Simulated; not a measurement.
# CaS: what Al Kα photoemission sees of the valence band

Oldhamite (CaS) (space group Fm3̄m, No. 225), with a = 5.686 Å. Calculated with the PBEsol functional (a plane-wave cutoff of 420 eV and 8 × 8 × 8 k-points); the density of states was taken on 14 × 14 × 14 k-points. Each shell's density of states is weighted with its atomic cross section and its angular factor (linearly polarised light, analyser at 10°) and broadened (Gaussian of 0.45 eV, Lorentzian of 0.05 eV growing by 0.03 eV per eV of depth).

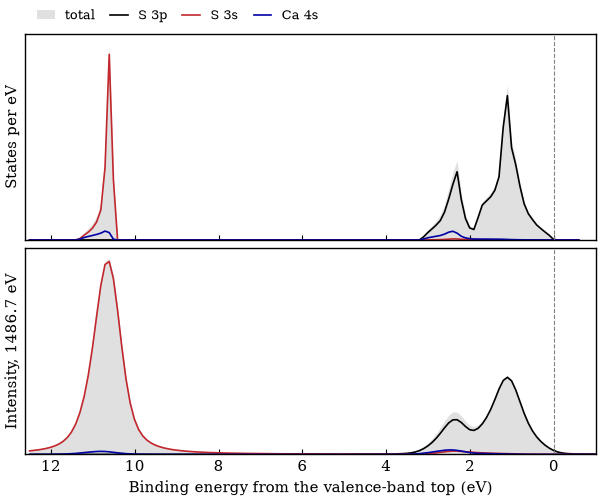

Of the filled states in the plot 23 % are S 3s, but they give 63 % of the intensity that these states yield at 1486.7 eV, since their cross section per electron is the larger one. In the plot the spectrum peaks at 1.1 eV (S 3p, 98 %), 2.4 eV (S 3p, 81 %) and 10.6 eV (S 3s, 98 %). Another strong line lies outside the plot: Ca 3p at 20.1 eV.

Measured spectra hold satellites and a background too, and their peaks are shifted by self-energy effects.

Cost of the run (SCF, bands and DOS, PBEsol, CaS, 2 atoms, k-mesh 8×8×8, cutoff 420 eV, dense mesh 14×14×14): 1.2 s of wall time on 4 threads of Intel Xeon Platinum 8375C at 2.90GHz (Ice Lake), shared host.
